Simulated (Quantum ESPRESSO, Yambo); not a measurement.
# Excitons of LiBr (Fm-3m): kernels and approximations, part 4 of 4

Wanted: excitons and ε₂ of LiBr (Fm-3m), with cost.

Quantum ESPRESSO 7.5 and Yambo 5.3.0; PBE and many-body steps on it, plane waves. Known limits of the many-body steps: not at the basis limit; no spin-orbit coupling; coarse k mesh; bindings not settled in the k mesh.

So far. Step 16 (Triplet (no exchange term)): The lowest triplet lies at 7.266 eV; without spin-orbit coupling triplets are dark, so no spectrum is read. Step 17 (Empty states on the mesh, 10×10×10 mesh, 19 bands): On this mesh the gap is 4.934 eV.

### Step 19. k mesh (10×10×10)

This step: Bethe-Salpeter equation on PBE with a scissors shift, plane waves, norm-conserving pseudopotentials.

File bse12.in:

```
optics
bss
bse
em1s
dipoles
rim_cut
RandQpts= 1000000
RandGvec= 1 RL
Chimod= "HARTREE"
BSKmod= "SEX"
BSEmod= "resonant"
BSSmod= "d"
BSENGexx= 20 Ry
BSENGBlk= 4 Ry
% BSEQptR
 1 | 1 |
%
% BSEBands
 8 | 11 |
%
% BEnRange
 0 | 10 | eV
%
% BDmRange
 0.1 | 0.1 | eV
%
BEnSteps= 101
% BLongDir
 1 | 0 | 0 |
%
% BndsRnXs
 7 | 19 |
%
NGsBlkXs= 4 Ry
% LongDrXs
 1 | 1 | 1 |
%
% KfnQP_E
 2.896 | 1.0 | 1.0 |
%
WRbsWF
FFTGvecs= 34 Ry
```

On the command line:

```bash
$ OMP_NUM_THREADS=1 mpirun -n 8 yambo -F bse12.in -J bse12 -C bse12 > bse12.log
```

Output:

```text
 Yambo, version 5.3.0

 [02] CORE Variables Setup
 =========================

  [... cell, symmetries and grids as in the set-up ...]

  [02.05] Energies & Occupations
  ==============================

  [X] === General ===
  [X] Electronic Temperature                        :  0.000000  0.000000 [eV K]
  [X] Bosonic    Temperature                        :  0.000000  0.000000 [eV K]
  [X] Finite Temperature mode                       : no
  [X] El. density                                   :  0.48050E+24 [cm-3]
[...]
==========================================================

   [BSE] Exchange components :   459
   [BSE] Correlation components :    51   331

    [08.01.05.01] Screened interaction header I/O
    =============================================

    [08.01.05.02] Main kernel loop
    ==============================

    [08.01.05.03] Wave-Function Phases
    ==================================

    [BSE] WF phases found       :  77.75931 [o/o]

   [08.01.06] BSE solver(s) @q1
   ============================

   [SLK-Digonalization]  Pools        :  2
   [SLK-Digonalization]  BLACS grid   :  2  2

   [08.01.07] Diago Solver @q1
   ===========================

 [11] Game Over & Game summary
```

Numbers from this step:

```yaml
transitions_in_the_window: 3000
direct_gap_of_the_transition_levels: 7.834 eV
lowest_state: 7.366 eV
first_strong_exciton_over_a_fiftieth_of_the_strongest_listed: 7.366 eV
binding_of_the_lowest_state_below_the_direct_gap: 0.4680 eV
coulomb_term_of_one_mesh_cell: 0.3778 eV
```

The binding is 1.2 times the screened Coulomb term of one mesh cell (0.38 eV), so it is not shown settled.

The lowest state lies at 7.366 eV, 0.468 eV under the direct gap.

### Step 20. Triplet (no exchange term)

bse13.in, as its differences from bse12.in of step 19:

```diff
@@ -12,3 +12,3 @@
 BSSmod= "d"
-BSENGexx= 20 Ry
+BSENGexx= 1 RL
 BSENGBlk= 4 Ry
```

On the command line:

```bash
$ OMP_NUM_THREADS=1 mpirun -n 8 yambo -F bse13.in -J bse13,bse12_W -C bse13 > bse13.log
```

Output:

```text
 Yambo, version 5.3.0

 [02] CORE Variables Setup
 =========================

  [... cell, symmetries and grids as in the set-up ...]

  [02.05] Energies & Occupations
  ==============================

  [X] === General ===
  [X] Electronic Temperature                        :  0.000000  0.000000 [eV K]
  [X] Bosonic    Temperature                        :  0.000000  0.000000 [eV K]
  [X] Finite Temperature mode                       : no
  [X] El. density                                   :  0.48050E+24 [cm-3]
[...]
=========================================

  [WARNING] [r,Vnl^pseudo] included in position and velocity dipoles.

  [WARNING] In case H contains other non local terms, these are neglected

 [07] Static Dielectric Matrix
 =============================

    [08.01.05.02] Main kernel loop
    ==============================

    [08.01.05.03] Wave-Function Phases
    ==================================

    [BSE] WF phases found       :  77.75931 [o/o]

   [08.01.06] BSE solver(s) @q1
   ============================

   [SLK-Digonalization]  Pools        :  2
   [SLK-Digonalization]  BLACS grid   :  2  2

   [08.01.07] Diago Solver @q1
   ===========================

 [11] Game Over & Game summary
```

The lowest triplet lies at 7.301 eV; without spin-orbit coupling triplets are dark, so no spectrum is read.

### Step 21. Empty states on the mesh, 12×12×12 mesh, 19 bands

This step: Quantum ESPRESSO 7.5; DFT, PBE, plane waves, norm-conserving pseudopotentials.

File pw.in:

```
&control
  calculation = 'nscf'
  prefix = 'x'
  outdir = 'o'
  pseudo_dir = 'pseudo'
/
&system
  ibrav = 0
  nat = 2
  ntyp = 2
  ecutwfc = 76.0
  nbnd = 19
  force_symmorphic = .true.
/
&electrons
  conv_thr = 1e-9
  electron_maxstep = 80
  diago_full_acc = .true.
  diago_thr_init = 5e-6
/
ATOMIC_SPECIES
  Li 6.94 Li.upf
  Br 79.904 Br.upf
CELL_PARAMETERS angstrom
  0.0000000000 2.7506500000 2.7506500000
  2.7506500000 0.0000000000 2.7506500000
  2.7506500000 2.7506500000 0.0000000000
ATOMIC_POSITIONS crystal
  Li 0.0000000000 0.0000000000 0.0000000000
  Br 0.5000000000 0.5000000000 0.5000000000
K_POINTS automatic
  12 12 12 0 0 0
```

On the command line:

```bash
$ OMP_NUM_THREADS=1 mpirun -n 8 pw.x -nk 4 -in pw.in > pw.out
```

Output:

```text
[banner, memory and clock lines left out]
Program PWSCF v.7.5 starts

     Atomic positions and unit cell read from directory:
     o/x.save/

     Message from routine setup:
     using ibrav=0 with symmetry is DISCOURAGED, use correct ibrav instead

     bravais-lattice index     =            0
     lattice parameter (alat)  =       7.3510  a.u.
     unit-cell volume          =     280.8876 (a.u.)^3
     number of atoms/cell      =            2
     number of atomic types    =            2
     number of electrons       =        20.00
[...]
-55.1748 -55.1748 -55.1720 -55.1720 -55.1720 -40.6647  -9.7176   3.4059
     3.6687   3.6687   8.8928  13.7637  14.2095  14.2095  15.2531  15.2531
    16.1721  17.9947  17.9947

          k = 0.1179 0.1179-0.1179 (  3122 PWs)   bands (ev):

   -55.1748 -55.1748 -55.1720 -55.1720 -55.1720 -40.6645  -9.6375   2.7517
     3.6171   3.6171   9.4065  13.2713  13.6636  13.6636  15.2892  15.2892
    16.4360  19.6491  19.6491

          k = 0.1768 0.1768-0.1768 (  3134 PWs)   bands (ev):

     [... further k-points ...]

     highest occupied, lowest unoccupied level (ev):     3.6936    8.6263

     XML data file, pseudopotentials, collected wavefunctions
```

It took 3.2 s on 8 MPI ranks; peak memory 0.42 GiB.

This step gave:

```yaml
gap: 4.933 eV
k_of_the_valence_top: 0, 0.0833, -0.0833
k_of_the_conduction_bottom: 0, 0, 0
least_direct_gap: 4.938 eV
k_points_computed: 72
lowest_point_of_the_top_converged_band_above_the_valence_top: 13.23 eV
```

On this mesh the gap is 4.933 eV.

### Step 22. Conversion and set-up

This step: Yambo 5.3.0; conversion and set-up on PBE, plane waves, norm-conserving pseudopotentials.

On the command line:

```bash
$ (cd o/x.save; p2y > p2y.log; mv SAVE ../..); yambo > setup.log
```

Output:

```text
 Yambo, version 5.3.0

 [02] CORE Variables Setup
 =========================

  [02.01] Unit cells
  ==================

  Cell kind             :  FCC
  Atoms in the cell     :  Li  Br
  number of Li atoms    :  1
  number of Br atoms    :  1

  List of atomic masses
  Mass of Li    :  6.940000
  Mass of Br    :  79.90400

  List of atomic coordinates    : [cc]
  Li1       :  0.000000  0.000000  0.000000  order 1
  Br1       :  5.197975  5.197975  5.197975  order 2

  Alat factors          :  5.197975  5.197975  5.197975 [a.u.]
  Direct lattice volume :  280.8876 [a.u.]
[...]
Q [ 2]         [rlu]:  0.25662E-17  0.25662E-17  0.83333E-01
 Q [ 3]         [rlu]: -0.25020E-16 -0.25020E-16  0.16667
[...]
Q [ 8]         [rlu]: -0.61707E-17  0.83333E-01  0.83333E-01
 Q [ 9]         [rlu]:  0.13678E-17  0.83333E-01  0.16667
 Q [10]         [rlu]: -0.25020E-16  0.83333E-01  0.25000
     [... 38 further rows ...]
 Q [49]         [rlu]:  0.083333  0.250000  0.333333
 Q [50]         [rlu]:  0.083333  0.250000  0.416667

 Remaining 22 points informations can be written running with -fatlog

  [03.01] X indexes
  =================

   [03.01.01] Sigma indexes
   ========================

 [06] Game Over & Game summary
```

### Step 23. k mesh (12×12×12)

This step: Bethe-Salpeter equation on PBE with a scissors shift, plane waves, norm-conserving pseudopotentials.

bse15.in, as its differences from bse13.in of step 20:

```diff
@@ -12,3 +12,3 @@
 BSSmod= "d"
-BSENGexx= 1 RL
+BSENGexx= 20 Ry
 BSENGBlk= 4 Ry
```

On the command line:

```bash
$ OMP_NUM_THREADS=1 mpirun -n 8 yambo -F bse15.in -J bse15 -C bse15 > bse15.log
```

Output:

```text
 Yambo, version 5.3.0

 [02] CORE Variables Setup
 =========================

  [... cell, symmetries and grids as in the set-up ...]

  [02.05] Energies & Occupations
  ==============================

  [X] === General ===
  [X] Electronic Temperature                        :  0.000000  0.000000 [eV K]
  [X] Bosonic    Temperature                        :  0.000000  0.000000 [eV K]
  [X] Finite Temperature mode                       : no
  [X] El. density                                   :  0.48050E+24 [cm-3]
[...]
==========================================================

   [BSE] Exchange components :   459
   [BSE] Correlation components :    51   331

    [08.01.05.01] Screened interaction header I/O
    =============================================

    [08.01.05.02] Main kernel loop
    ==============================

    [08.01.05.03] Wave-Function Phases
    ==================================

    [BSE] WF phases found       :  81.04022 [o/o]

   [08.01.06] BSE solver(s) @q1
   ============================

   [SLK-Digonalization]  Pools        :  2
   [SLK-Digonalization]  BLACS grid   :  2  2

   [08.01.07] Diago Solver @q1
   ===========================

 [11] Game Over & Game summary
```

Numbers from this step:

| Quantity | Value |
| --- | --- |
| transitions in the window | 5184 |
| direct gap of the transition levels | 7.834 eV |
| lowest state | 7.381 eV |
| first strong exciton (over a fiftieth of the strongest listed) | 7.381 eV |
| binding of the lowest state below the direct gap | 0.4531 eV |
| Coulomb term of one mesh cell | 0.3149 eV |

The binding is 1.4 times the screened Coulomb term of one mesh cell (0.31 eV), so it is not shown settled.

The lowest state lies at 7.381 eV, 0.453 eV under the direct gap.

### Step 24. Triplet (no exchange term)

bse16.in, as its differences from bse15.in of step 23:

```diff
@@ -12,3 +12,3 @@
 BSSmod= "d"
-BSENGexx= 20 Ry
+BSENGexx= 1 RL
 BSENGBlk= 4 Ry
```

On the command line:

```bash
$ OMP_NUM_THREADS=1 mpirun -n 8 yambo -F bse16.in -J bse16,bse15_W -C bse16 > bse16.log
```

Output:

```text
 Yambo, version 5.3.0

 [02] CORE Variables Setup
 =========================

  [... cell, symmetries and grids as in the set-up ...]

  [02.05] Energies & Occupations
  ==============================

  [X] === General ===
  [X] Electronic Temperature                        :  0.000000  0.000000 [eV K]
  [X] Bosonic    Temperature                        :  0.000000  0.000000 [eV K]
  [X] Finite Temperature mode                       : no
  [X] El. density                                   :  0.48050E+24 [cm-3]
[...]
=========================================

  [WARNING] [r,Vnl^pseudo] included in position and velocity dipoles.

  [WARNING] In case H contains other non local terms, these are neglected

 [07] Static Dielectric Matrix
 =============================

    [08.01.05.02] Main kernel loop
    ==============================

    [08.01.05.03] Wave-Function Phases
    ==================================

    [BSE] WF phases found       :  81.04022 [o/o]

   [08.01.06] BSE solver(s) @q1
   ============================

   [SLK-Digonalization]  Pools        :  2
   [SLK-Digonalization]  BLACS grid   :  2  2

   [08.01.07] Diago Solver @q1
   ===========================

 [11] Game Over & Game summary
```

The lowest triplet lies at 7.307 eV; without spin-orbit coupling triplets are dark, so no spectrum is read.

### Step 25. Spectrum in a wider window

File bse17.in:

```
optics
bss
bse
em1s
dipoles
rim_cut
RandQpts= 1000000
RandGvec= 1 RL
Chimod= "HARTREE"
BSKmod= "SEX"
BSEmod= "resonant"
BSSmod= "h"
BSENGexx= 20 Ry
BSENGBlk= 4 Ry
% BSEQptR
 1 | 1 |
%
% BSEBands
 8 | 14 |
%
% BEnRange
 0 | 13 | eV
%
% BDmRange
 0.1 | 0.1 | eV
%
BEnSteps= 131
% BLongDir
 1 | 0 | 0 |
%
% BndsRnXs
 7 | 19 |
%
NGsBlkXs= 4 Ry
% LongDrXs
 1 | 1 | 1 |
%
% KfnQP_E
 2.896 | 1.0 | 1.0 |
%
BSHayTrs= -0.02
FFTGvecs= 34 Ry
```

On the command line:

```bash
$ OMP_NUM_THREADS=1 mpirun -n 8 yambo -F bse17.in -J bse17,bse15_W -C bse17 > bse17.log
```

Output:

```text
 Yambo, version 5.3.0

 [02] CORE Variables Setup
 =========================

  [... cell, symmetries and grids as in the set-up ...]

  [02.05] Energies & Occupations
  ==============================

  [X] === General ===
  [X] Electronic Temperature                        :  0.000000  0.000000 [eV K]
  [X] Bosonic    Temperature                        :  0.000000  0.000000 [eV K]
  [X] Finite Temperature mode                       : no
  [X] El. density                                   :  0.48050E+24 [cm-3]
[...]
============================

   [08.01.07] Haydock Solver in the optics basis @q1 using the hermitian scheme
   ============================================================================

   Accuracy (requested)      : -0.020000 [o/o]

   [WARNING] [EPS_extend] Possible inaccuracy in the EPS prolungation

   [WARNING] [EPS_extend] Possible inaccuracy in the EPS prolungation

   [WARNING] [EPS_extend] Possible inaccuracy in the EPS prolungation

[...]
[WARNING] [EPS_extend] Possible inaccuracy in the EPS prolungation

   [WARNING] [EPS_extend] Possible inaccuracy in the EPS prolungation
   Iterations                :  123

 [11] Game Over & Game summary
```

This step gave:

* transitions in the window: 20736
* direct gap of the transition levels: 7.834 eV

The ε₂ has structure finer than the step of the table below, so its rows give means over 0.5 eV, whole bins alone (the curve runs from 0 to 13 eV). Peaks (eV: height): BSE 7.40: 14.9, 7.90: 10.5, 9.20: 7.96, 10.50: 9.46; no electron-hole interaction 9.30: 5.48, 9.80: 6.57, 10.40: 9.44, 11.60: 8.88, 12.40: 7.69.

Field along x; broadening 0.1 eV; transition window only. Limits: finite bands, cutoff and mesh; no spin-orbit coupling; exciton not shown settled in the k mesh. Table of ε₂ by photon energy; means over each step:

```csv
photon energy (eV),BSE,no electron-hole interaction
0.5,0.0141,0.00910
1.0,0.0160,0.0100
1.5,0.0184,0.0112
2.0,0.0213,0.0125
2.5,0.0251,0.0140
3.0,0.0299,0.0159
3.5,0.0365,0.0183
4.0,0.0456,0.0212
4.5,0.0591,0.0249
5.0,0.0803,0.0298
5.5,0.118,0.0364
6.0,0.195,0.0457
6.5,0.424,0.0600
7.0,2.83,0.0848
7.5,10.0,0.151
8.0,8.27,0.510
8.5,3.37,1.25
9.0,4.41,3.53
9.5,5.71,4.75
10.0,4.68,5.05
10.5,7.56,8.52
11.0,4.47,4.34
11.5,3.06,7.87
12.0,2.75,6.95
12.5,2.13,6.19
```

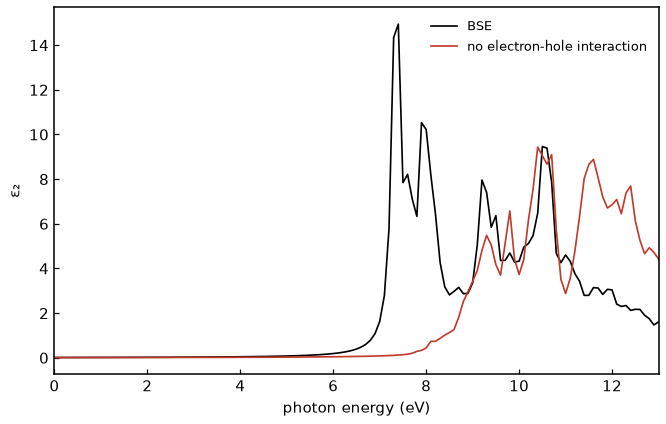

ε₂ against photon energy.

The program warns that the window of bands cuts a degenerate level, which breaks the symmetry of states and spectrum.

### Step 26. The runs together

```csv
run,mesh,transitions,broadening (eV),direct gap (eV),lowest state (eV),binding (eV),mesh cell's term (eV),tallest peak (eV),height
excitons,4×4×4,192,0.1,7.834,6.981,0.853,0.895,7.80,19.1
triplet (no exchange term),4×4×4,192,0.1,7.834,6.926,0.908,0.895,-,-
k mesh (6×6×6),6×6×6,648,0.1,7.834,7.209,0.625,0.626,7.80,17.1
triplet (no exchange term),6×6×6,648,0.1,7.834,7.164,0.670,0.626,-,-
k mesh (8×8×8),8×8×8,1536,0.1,7.834,7.320,0.514,0.472,7.70,12.8
triplet (no exchange term),8×8×8,1536,0.1,7.834,7.266,0.568,0.472,-,-
k mesh (10×10×10),10×10×10,3000,0.1,7.834,7.366,0.468,0.378,7.40,9.74
triplet (no exchange term),10×10×10,3000,0.1,7.834,7.301,0.533,0.378,-,-
k mesh (12×12×12),12×12×12,5184,0.1,7.834,7.381,0.453,0.315,7.40,11.6
triplet (no exchange term),12×12×12,5184,0.1,7.834,7.307,0.527,0.315,-,-
spectrum in a wider window,12×12×12,20736,0.1,7.834,-,-,-,7.40,14.9
```

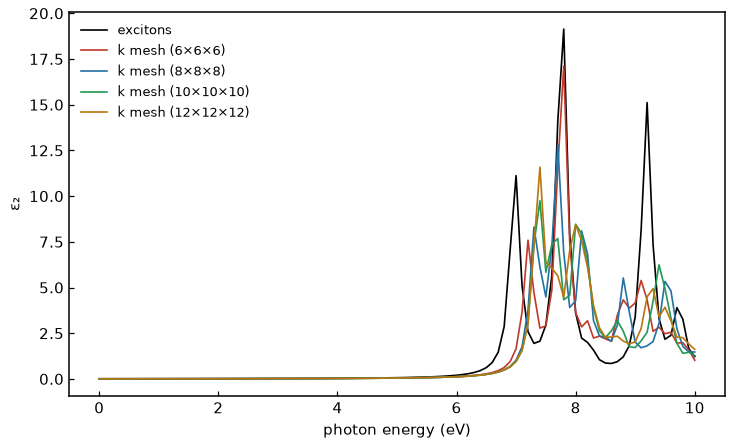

The spectra of the runs.

### Step 27. What came out

```json
{"excitons": "lowest state 6.981 eV (not settled in the k mesh)", "triplet (no exchange term)": "lowest state 7.307 eV (not settled in the k mesh)", "k mesh (6×6×6)": "lowest state 7.209 eV (not settled in the k mesh)", "k mesh (8×8×8)": "lowest state 7.320 eV (not settled in the k mesh)", "k mesh (10×10×10)": "lowest state 7.366 eV (not settled in the k mesh)", "k mesh (12×12×12)": "lowest state 7.381 eV (not settled in the k mesh)"}
```

In words: On the 4×4×4 mesh the lowest exciton lies at 6.981 eV, 0.853 eV below the direct gap; one cell of the mesh carries a screened Coulomb term of 0.89 eV, so this binding is not shown settled. Between the two densest meshes the binding falls by 0.24 of the fall in the mesh cell's term (the screened Coulomb energy of a charge repeated on the supercell that the mesh stands for), so it has nearly stopped following the mesh. Triplet (no exchange term), against «excitons (4×4×4)»: the lowest state moves by −0.054 eV (keys changed: BSENGexx). Triplets are dark. k mesh (6×6×6), against «excitons (4×4×4)»: the lowest state moves by +0.229 eV. Triplet (no exchange term), against «k mesh (6×6×6)»: the lowest state moves by −0.045 eV (keys changed: BSENGexx). Triplets are dark. k mesh (8×8×8), against «k mesh (6×6×6)»: the lowest state moves by +0.111 eV. Triplet (no exchange term), against «k mesh (8×8×8)»: the lowest state moves by −0.054 eV (keys changed: BSENGexx). Triplets are dark. k mesh (10×10×10), against «k mesh (8×8×8)»: the lowest state moves by +0.046 eV. Triplet (no exchange term), against «k mesh (10×10×10)»: the lowest state moves by −0.065 eV (keys changed: BSENGexx). Triplets are dark. k mesh (12×12×12), against «k mesh (10×10×10)»: the lowest state moves by +0.015 eV. Triplet (no exchange term), against «k mesh (12×12×12)»: the lowest state moves by −0.074 eV (keys changed: BSENGexx). Triplets are dark. A rigid shift treats all transitions alike. In the G0W0 table the openings from the upper filled bands to the empty bands at the same k run from +2.90 to +3.51 eV (median +3.20), where the shift is +2.90 eV, so peaks stand off by such differences. Lines within a few meV of each other can be one level split by numerical noise, or distinct levels. Screening is static and electronic alone, and only transitions inside the band window count. The 4×4×4 mesh is coarse for this cell, which bears on the long-range parts of exchange and screening. The many-body steps are scalar-relativistic: spin-orbit coupling is not in them.

[Paths, hosts, dates, memory and timing lines, banners, echoed tables and standing remarks are left out of the program output.]

[Logs are printed without paths, hosts, clocks, repeated set-up lines and the standing remarks that a program may print on its own settings, such as how far it seeks lower states.]

[Runs of the session that timed out or met a known fault of the program may be left out.]

[Hosts, paths, dates, database ids (printed as entryN), source tags and the programs' standing remarks are cut or masked in the printed files.]
